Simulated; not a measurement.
TlNiCl₃. A set of calculations on one system.

Space group P6_3/mmc; spin-polarised. Net moment 4.0 μB in the 10-atom cell of the calculation; other magnetic orders weren't tried. The cell comes from a database of computed structures, not from a measurement.

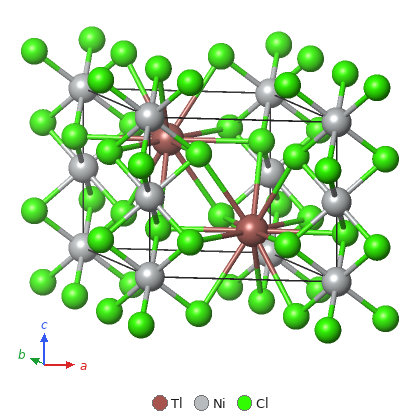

The conventional cell.

The calculation's input:

```
crystal:
  lattice:
    - [6.8607576846, 0.0, 0.0]
    - [-3.4303788423, 5.941590444, 0.0]
    - [0.0, 0.0, 5.86128446]
  atoms:
    - { symbol: Tl, position: [0.66666667, 0.33333333, 0.25] }
    - { symbol: Tl, position: [0.33333333, 0.66666667, 0.75] }
    - { symbol: Ni, position: [0.0, 0.0, 0.5], spin: -2.0 }
    - { symbol: Ni, position: [0.0, 0.0, 0.0], spin: -2.0 }
    - { symbol: Cl, position: [0.31914324, 0.15957162, 0.75] }
    - { symbol: Cl, position: [0.68085676, 0.84042838, 0.25] }
    - { symbol: Cl, position: [0.84042838, 0.15957162, 0.75] }
    - { symbol: Cl, position: [0.15957162, 0.84042838, 0.25] }
    - { symbol: Cl, position: [0.84042838, 0.68085676, 0.75] }
    - { symbol: Cl, position: [0.15957162, 0.31914324, 0.25] }
magnetization:
  spin_polarized: true
basis:
  ecutwfc: 420
  fft_grid_basis: typed
kpoints:
  mp_grid: { grid: [6, 6, 4] }
hamiltonian:
  xc: pbe
  pseudopotentials: { kind: paw }
scf:
  occupations: { method: gaussian, width: 0.05 }
output:
  forces: true
  stress: true
  eigenvalues: true
  bader: true
  write_density: true
  volumetric_format: npy
  populations: true
  elf: true
```

Run with:

```sh
dft run input.yaml --threads 2 --pin off --max-ram 4096MiB --backend cpu --events-out ev --progress --plain --runs-dir out
```

The picture shows the conventional cell (a = 6.86 Å, b = 6.86 Å, c = 5.86 Å, α = 90.00°, β = 90.00°, γ = 120.00°).

Level of theory: DFT PBE, scalar-relativistic, plane waves, PAW.

Core electrons are frozen (PAW), so the maps are meaningful between the atoms, not at the nuclei.

Part 1: Bonding charge

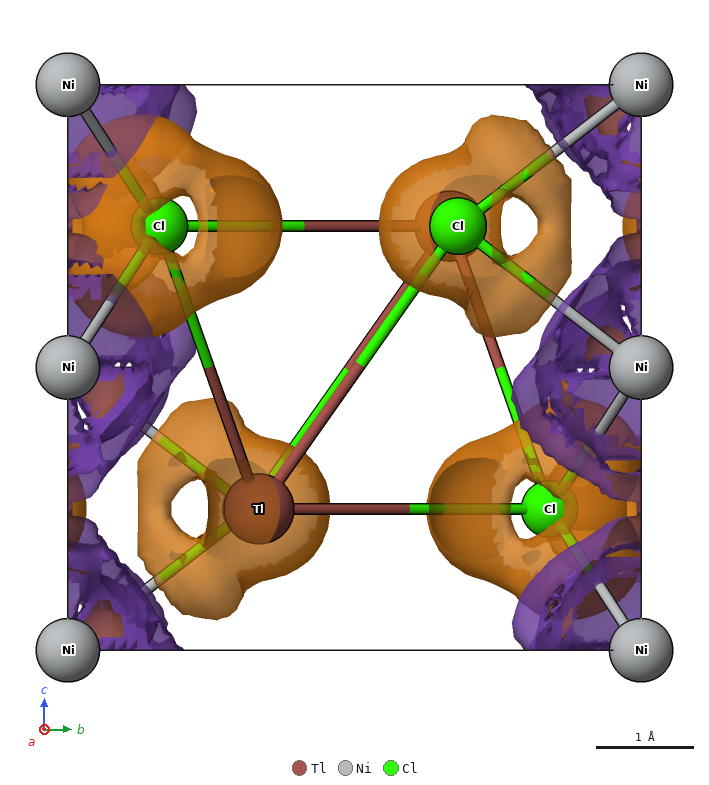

Deformation density (self-consistent density less superposed neutral spherical atoms): orange surfaces at +0.02 and purple ones at −0.02 e/Å³, in the conventional cell seen along the a axis (the regions close to the nuclei are left out). Cores are masked to 0.9 Å (Tl), 0.8 Å (Ni) and 0.7 Å (Cl).

Question: Describe the bonding charge.

Answer: Cl–Ni (2.40 Å): Δρ is +0.04 e/Å³ at the midpoint. Ni–Ni (2.93 Å): Δρ is −0.016 e/Å³ at the midpoint. Over the whole cell, outside the masked cores, the largest gain, 0.07 e/Å³, lies 0.8 Å from a chlorine nucleus, and the largest loss lies at the edge of the masked core of Ni. In all about 0.17 e an atom is rearranged against the free atoms. Bader charges: Tl +0.79, Ni +0.97 and Cl −0.59 e.

Part 2: Change of volume

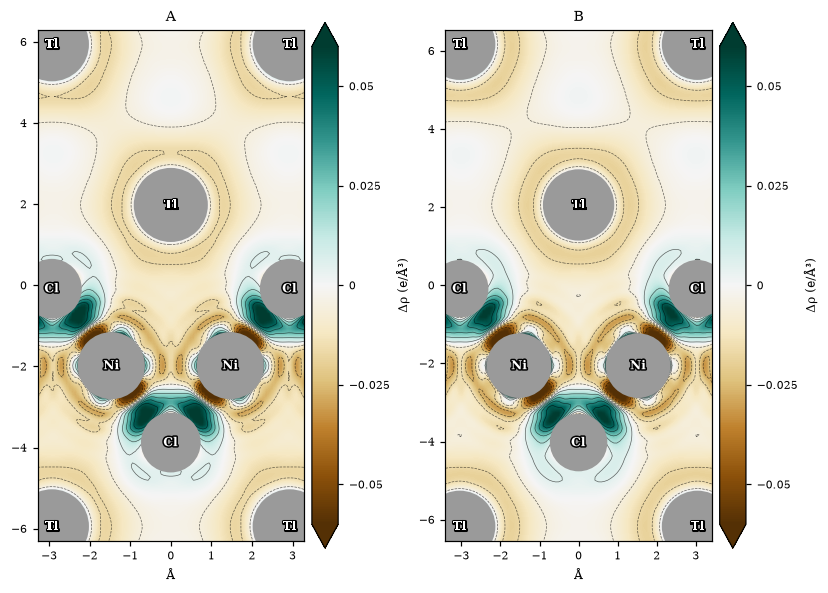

TlNiCl₃: deformation density on the (110) plane of the conventional cell at two volumes, with the same fractional coordinates and one colour scale. Grey discs cover the cores.

Question: Which panel is the larger cell, by how much, and what changes?

Answer: B is the larger cell: B has 112 % of the volume of A. From A to B, Cl–Ni goes from 2.40 to 2.49 Å, and Δρ at its midpoint from +0.043 to +0.040 e/Å³. The pressure is 1.1 GPa in A and −2.6 GPa in B. Bader charges in A: Tl +0.79, Ni +0.97 and Cl −0.59 e; in B: Tl +0.82, Ni +0.98 and Cl −0.60 e. The rearranged charge is 0.17 e an atom in A and 0.19 e in B. The net moment is 4.00 μB a cell in A and 4.00 μB in B. The scaled cell isn't relaxed: forces reach 0.6 eV/Å.

Part 3: Doping

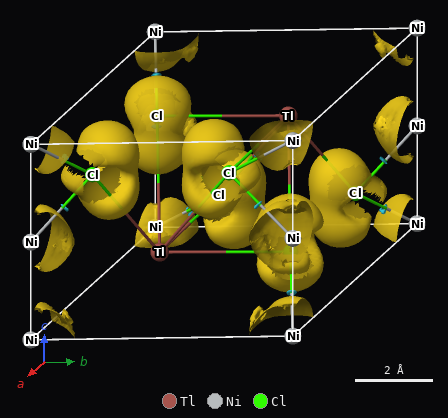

Where the extra electron sits when 1 electron is added to the 10-atom cell of the calculation (uniform compensating background, atoms fixed); the change of density for each carrier, counted positive where the carrier is: yellow surfaces at +0.006 and cyan ones at −0.006 1/Å³, in the conventional cell seen at an oblique angle (the regions close to the nuclei are left out). Cores are masked to 0.9 Å (Tl), 0.8 Å (Ni) and 0.7 Å (Cl).

Question: Where does the doped charge go?

Answer: Summed over atomic cells sized by the Bader volumes, the added electron divides as Cl about 60 %, Ni about 25 % and Tl about 20 %; the most favoured element is Ni, which fills 10 % of the volume. Over the whole cell, outside the cores, it is densest at the edge of the masked core of Ni. The counter-flow of charge adds up to under 0.1 e for each carrier. These are shares of the net change, screening included; the states that take the carrier can be more concentrated. This is very heavy doping, far beyond the dilute limit. The cell's moment goes from 4.00 to 3.00 μB.

Part 4: Taking out a sublattice

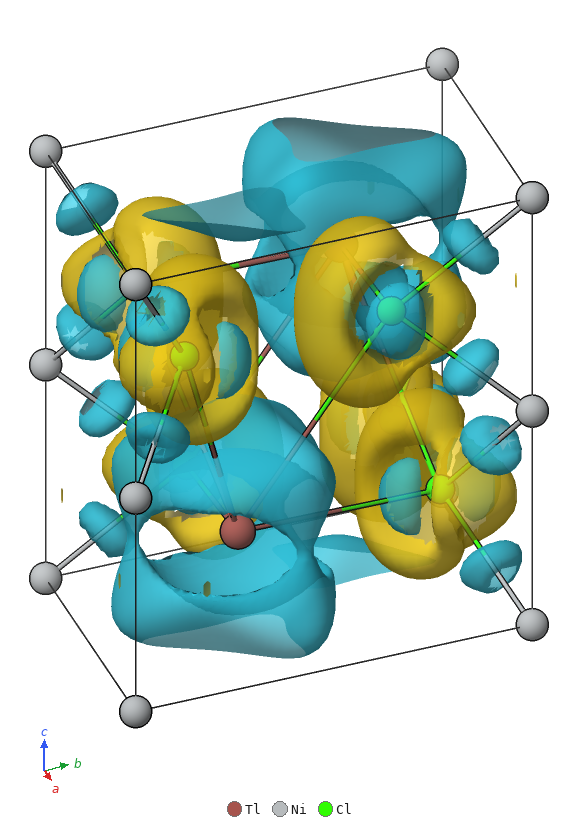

Density of the crystal less the densities of its Tl sublattice and of the rest (Ni and Cl), each computed alone with the atoms in place (the rest with spin, the Tl sublattice without): yellow surfaces at +0.01 and cyan ones at −0.01 e/Å³, in the conventional cell seen slightly off an axis (the regions close to the nuclei are left out). Cores are masked to 0.9 Å (Tl), 0.8 Å (Ni) and 0.7 Å (Cl).

Question: How does charge move when the Tl sublattice is put in?

Answer: Over the whole cell, outside the masked cores, the largest gain lies at the edge of the masked core of Cl, and the largest loss lies at the edge of the masked core of Cl.
About 0.4 e is rearranged for each Tl atom.
By Bader's partition Tl carries +0.79 e, so it gives electrons to the rest.

Question: What is E(crystal) − E(Tl sublattice) − E(rest) for each Tl atom?

Answer: E(crystal) − E(Tl sublattice) − E(rest) is −3.5 eV for each Tl atom (negative: bound). The references are the frozen sublattices, not the elements, so this isn't a formation energy. A moment in a sublattice run without spin would make it less negative.

Part 5: Putting it together

The two pressures give a mean stiffness −ΔP/Δln V of about 33 GPa over this range, with the atoms held at their fractional positions.

Timing: 5 timed runs behind this (inputs of 2 to 10 atoms) took 10 s to 2.1 min of wall time each (median 2 min), on 2 threads of Arm Neoverse N1. The hosts were shared, and the program was a development build.
